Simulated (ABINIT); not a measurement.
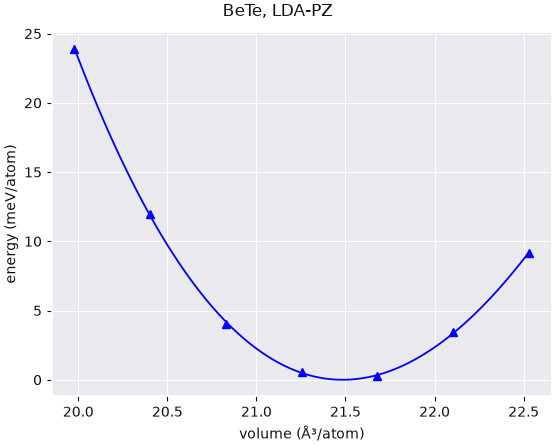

The figure shows the energy against volume for BeTe, space group F-43m (No. 216).

Cell as given: a = 3.917 Å, b = 3.917 Å, c = 3.917 Å, α = 60.00°, β = 60.00°, γ = 60.00°; 2 atoms.

Computed with ABINIT 10.8.3: plane-wave DFT, no spin polarisation; energies at scaled volumes of the given cell, shape and fractions fixed, counted from the fit's minimum, third-order Birch-Murnaghan fit. Level: LDA-PZ.

- k mesh: 8×8×8
- occupations: Fermi–Dirac
- smearing width: 0.05 eV
- potentials: JTH PAW LDA v2.0
- wave cutoff: 408.2 eV
- program settings: ecut fine grid 816.342 eV

How stiff is the solid, and where is its volume at rest?

A third-order Birch–Murnaghan fit gives V0 = 21.48 Å³/atom, B0 = 63.4 GPa and B′ = 4.6.

Note: pressures at fixed basis lie under the slope of the energies; the cutoff is too low for a sound stress, which is left out.

The computed values:

```
volume (Å³/atom)  energy (meV/atom)
           19.98              23.88
           20.40              12.00
           20.83               4.01
           21.25               0.59
           21.68               0.26
           22.10               3.44
           22.53               9.16
```

Run time: the LDA-PZ equation of state behind this (2 atoms in its input) took 42 s of wall time on one thread of Intel Xeon Platinum 8259CL (Skylake/Cascade Lake). The command was `abinit run.abi > log 2>&1`. The host was shared, so the time is rough.
